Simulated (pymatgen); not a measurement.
# What a change of the lattice constants does to the lines of NaCr₂O₄

NaCr₂O₄, cubic, space group Fd3̄m (No. 227), with a = 8.670 Å (computed by DFT). Kinematic patterns for Cu Kα radiation (1.5418 Å), computed for this cell and for copies with all axes scaled by +0.5 % and +2.0 %.

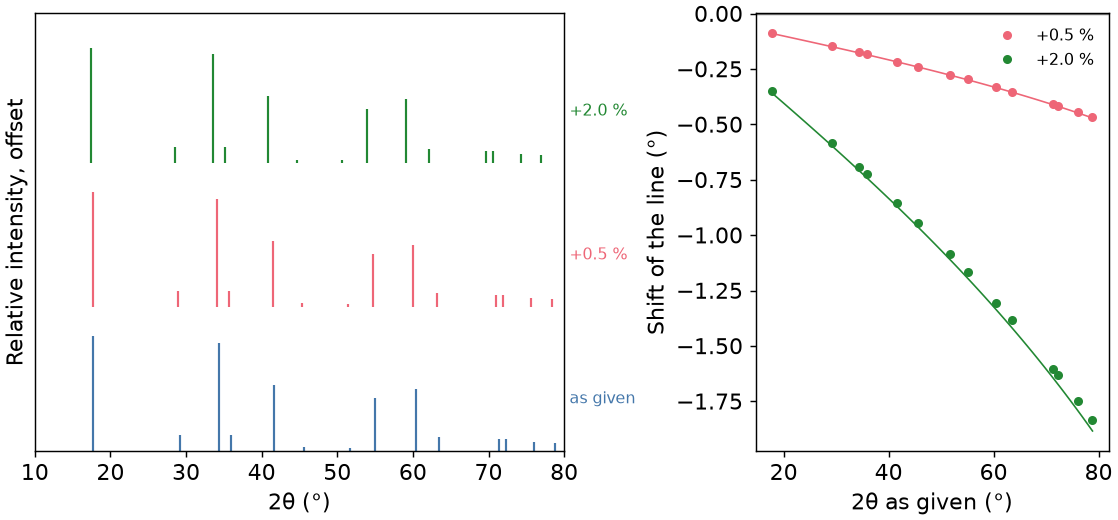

When every axis grows by 2.0 %, (111) at 17.72° moves by −0.35° and (551) at 78.84° by −1.83°. Differentiating Bragg's law gives Δ(2θ) = −2 tan θ · Δd/d (the curves on the right), so the same strain shifts lines at high angles most. That's why lattice constants are best taken from them. The run says nothing on whether this crystal structure is the stable one.

Wall times of the underlying runs (pymatgen, X-ray powder pattern, NaCr2O4): 3 runs, 1.2 to 1.3 s each, on 1 thread of Intel Xeon 6975P-C (Granite Rapids), shared host.
